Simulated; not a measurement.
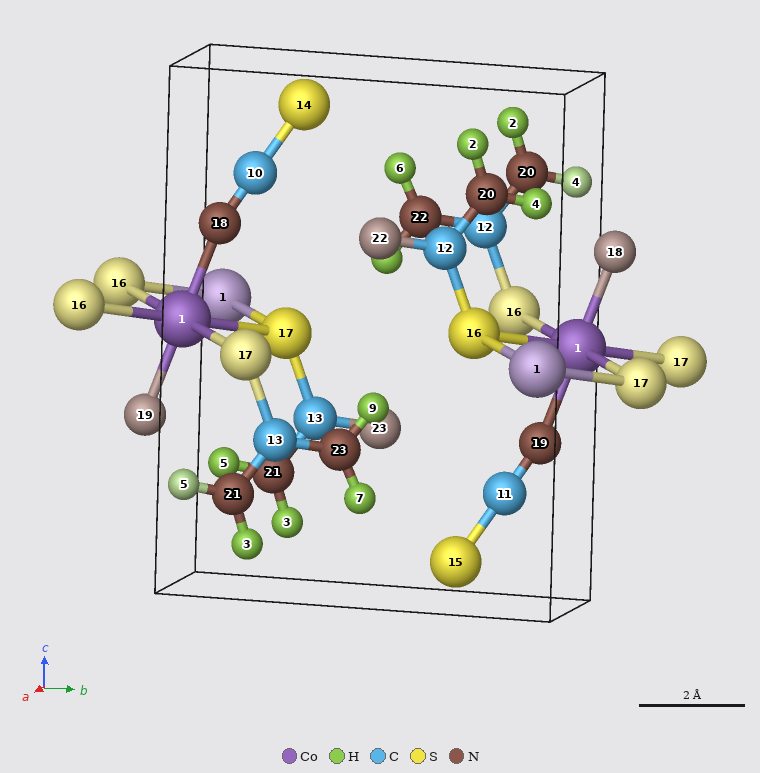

*The input geometry (ball-and-stick view of the cell of the calculation, seen slightly off an axis; neighbours outside the cell are drawn fainter; atoms are numbered from 1 in the order of the input).*

Run report: CoH₈C₄S₄N₆, field-gradient calculation (part 1 of 4)

The run: field-gradient calculation of CoH₈C₄S₄N₆ (P-1, 23 atoms in the cell). Method and program: DFT, PBE+U, plane-wave PAW, default files, scalar-relativistic, Ueff = 3.4 eV on Co d, spin-polarised.

It belongs to a series of runs on one base structure; here: Hubbard U on the d shell at the relaxed positions. Figures and captions count atoms from 1; the log counts them from 0 in places.

The input:
```yaml
crystal:
  lattice:
    - [3.855, 0.0, 0.0]
    - [-1.8562926923, 7.35434582, 0.0]
    - [-1.4348138585, -0.8024645698, 9.959226667]
  atoms:
    - { symbol: Co, position: [0.5, 0.0, 0.5], spin: 3.0 }
    - { symbol: H, position: [1.016156759, 0.772215456, 0.8943709064] }
    - { symbol: H, position: [-0.016156759, 0.227784544, 0.1056290936] }
    - { symbol: H, position: [0.86429864, 0.9215084219, 0.7834530408] }
    - { symbol: H, position: [0.13570136, 0.0784915781, 0.2165469592] }
    - { symbol: H, position: [0.1328202122, 0.5022552958, 0.7981500073] }
    - { symbol: H, position: [0.8671797878, 0.4977447042, 0.2018499927] }
    - { symbol: H, position: [0.1017068941, 0.4721566473, 0.6243873133] }
    - { symbol: H, position: [0.8982931059, 0.5278433527, 0.3756126867] }
    - { symbol: C, position: [0.5645158659, 0.1801771318, 0.7891927236] }
    - { symbol: C, position: [0.4354841341, 0.8198228682, 0.2108072764] }
    - { symbol: C, position: [0.9841168817, 0.7060606293, 0.6923455044] }
    - { symbol: C, position: [0.0158831183, 0.2939393707, 0.3076544956] }
    - { symbol: S, position: [0.5274548249, 0.2950702622, 0.9234702567] }
    - { symbol: S, position: [0.4725451751, 0.7049297378, 0.0765297433] }
    - { symbol: S, position: [0.9034516916, 0.777922415, 0.5314883226] }
    - { symbol: S, position: [0.0965483084, 0.222077585, 0.4685116774] }
    - { symbol: "N", position: [0.5917664175, 0.0968481156, 0.6905027446] }
    - { symbol: "N", position: [0.4082335825, 0.9031518844, 0.3094972554] }
    - { symbol: "N", position: [0.9451818896, 0.8044954728, 0.7985081736] }
    - { symbol: "N", position: [0.0548181104, 0.1955045272, 0.2014918264] }
    - { symbol: "N", position: [0.0888066794, 0.5526199094, 0.7066899987] }
    - { symbol: "N", position: [0.9111933206, 0.4473800906, 0.2933100013] }
magnetization:
  spin_polarized: true
kpoints:
  mp_grid: { grid: [8, 4, 3] }
scf:
  occupations: { method: fermi_dirac, width: 0.02 }
hamiltonian:
  xc: pbe
  pseudopotentials: { kind: paw }
  hubbard: [{ species: Co, l: d, u_eff: 3.4 }]
output:
  forces: true
  stress: true
  populations: true
  efg:
    quadrupole_moments_barn: { Co: 0.42, H: 0.00285783, S: -0.0694, "N": 0.02044 }
    contact_densities: true
  write_density: true
  write_potential: true
  elf: true
  volumetric_format: npy
```

Hardware: 2 threads of Arm Neoverse V2, 112 GiB of memory available, shared host.

Run as:
```bash
dft run input.yaml --threads 2 --pin off --max-ram 5120MiB --backend cpu --events-out ev --progress --plain --runs-dir out
```

What the program printed:
```
Co: projections on atomic orbitals take those of the free atom [Ne] 3s2 3p6 3d7 4s2, of charge +0.00 (hamiltonian.pseudopotentials.projection_atoms); the dataset's partial waves leave at most 1.4e-6 of an orbital's norm unspanned inside its sphere
H: projections on atomic orbitals take those of the free atom 1s1, of charge +0.00 (hamiltonian.pseudopotentials.projection_atoms); the dataset's partial waves leave at most 1.2e-11 of an orbital's norm unspanned inside its sphere
C: projections on atomic orbitals take those of the free atom [He] 2s2 2p2, of charge +0.00 (hamiltonian.pseudopotentials.projection_atoms); the dataset's partial waves leave at most 3.7e-9 of an orbital's norm unspanned inside its sphere
S: projections on atomic orbitals take those of the free atom [Ne] 3s2 3p4, of charge +0.00 (hamiltonian.pseudopotentials.projection_atoms); the dataset's partial waves leave at most 1.6e-7 of an orbital's norm unspanned inside its sphere
N: projections on atomic orbitals take those of the free atom [He] 2s2 2p3, of charge +0.00 (hamiltonian.pseudopotentials.projection_atoms); the dataset's partial waves leave at most 9.3e-9 of an orbital's norm unspanned inside its sphere
Engine: dft, aarch64-unknown-linux-gnu
Pseudopotentials: kind: paw
Pseudopotential: Co, paw, valence charge 17, recommended cutoff 420 eV (normal), Co.paw
Pseudopotential: H, paw, valence charge 1, recommended cutoff 420 eV (normal), H.paw
Pseudopotential: C, paw, valence charge 4, recommended cutoff 420 eV (normal), C.paw
Pseudopotential: S, paw, valence charge 6, recommended cutoff 420 eV (normal), S.paw
Pseudopotential: N, paw, valence charge 5, recommended cutoff 420 eV (normal), N.paw
Functional definition: PBE
  parameter kappa = 0.804
  parameter beta = 0.06672455060314922
  exchange = pbe_x(kappa = kappa, mu = beta*pi^2/3)
  correlation = pbe_c(beta = beta)
Crystal: 23 atoms, lattice volume = 282.354 Å³
Basis set: ecut = 420 eV, 5549 PW (Γ), exchange–correlation on 54×108×144 points (8 copies of the dense FFT grid, shifted against one another)
Bands: 72, of which v1, the nominal top of the filled ones, is band 48 counted from 1 (47 counted from 0)
Symmetry: 2 space group operations
Space group: P-1 (ITA 2), of the structure as read, at distance tolerance 6.6e-5 Å
Magnetic group: BNS 2.4 (UNI 4), of the structure as read, at distance tolerance 6.6e-5 Å
k-points: 50 of 96
Non-local potential: Co, projectors of the file, l = 0: 3, l = 1: 2, l = 2: 3, l = 3: 1
Non-local potential: H, projectors of the file, l = 0: 2, l = 1: 1
Non-local potential: C, projectors of the file, l = 0: 2, l = 1: 2, l = 2: 1
Non-local potential: S, projectors of the file, l = 0: 2, l = 1: 2, l = 2: 2
Non-local potential: N, projectors of the file, l = 0: 2, l = 1: 2, l = 2: 1
PAW form: soft (Blöchl's): semilocal exchange-correlation on the pseudo side does not see the compensation charge
PAW one-centre angular grid: Co, 590 points (default); XC on 64 Gauss nodes
PAW one-centre angular grid: H, 110 points (default); XC on 64 Gauss nodes
PAW one-centre angular grid: C, 110 points (default); XC on 64 Gauss nodes
PAW one-centre angular grid: S, 110 points (default); XC on 64 Gauss nodes
PAW one-centre angular grid: N, 110 points (default); XC on 64 Gauss nodes
Initial density: superposition of atomic densities (chi_scale 0.1, normalization cell, long waves kept (reshape's long-wave potential 0.91 eV rms))
Starting moments: Σ|m| = 3 μB on 1 of 23 sites
Initial wavefunctions: pseudopotential atomic-orbital guess
Functional: x = pbe(κ = 0.804, μ = 0.2195149727645171), c = pbe(β = 0.06672455060314922)
```

Cost: the run behind this (23 atoms in its input) took 4 min on 2 threads of Arm Neoverse V2. The machine was shared with other jobs. The program was a development build.
